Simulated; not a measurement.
# Bands of KTaO₃ along high-symmetry lines

KTaO₃, cubic, space group Pm3̄m (No. 221), a = 3.988 Å. These bands were computed with LDA (a plane-wave cutoff of 420 eV and 6 × 6 × 6 k-points). Dots are the computed points. Zero is the top of the valence band.

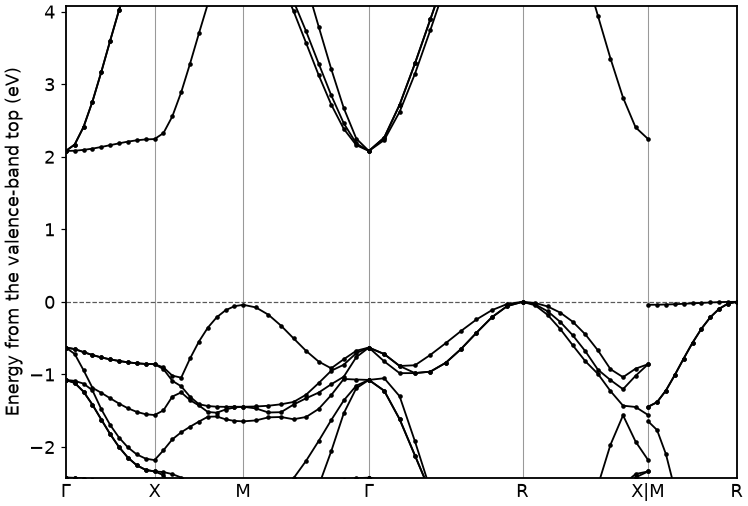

Along this path the valence-band top lies at R and the conduction-band bottom at Γ. That makes an indirect gap of 2.08 eV. Vertical transitions start at 2.71 eV, at Γ. LDA as a rule gives too small a gap, so the measured one is probably larger. No spin–orbit coupling is included, which for Ta changes the bands noticeably.

The run (SCF, optical response and bands, LDA, KTaO3, 5 atoms, k-mesh 6×6×6, cutoff 420 eV, dense mesh 8×8×8) took 30 s on 4 threads of AMD EPYC (Zen 3), shared host.
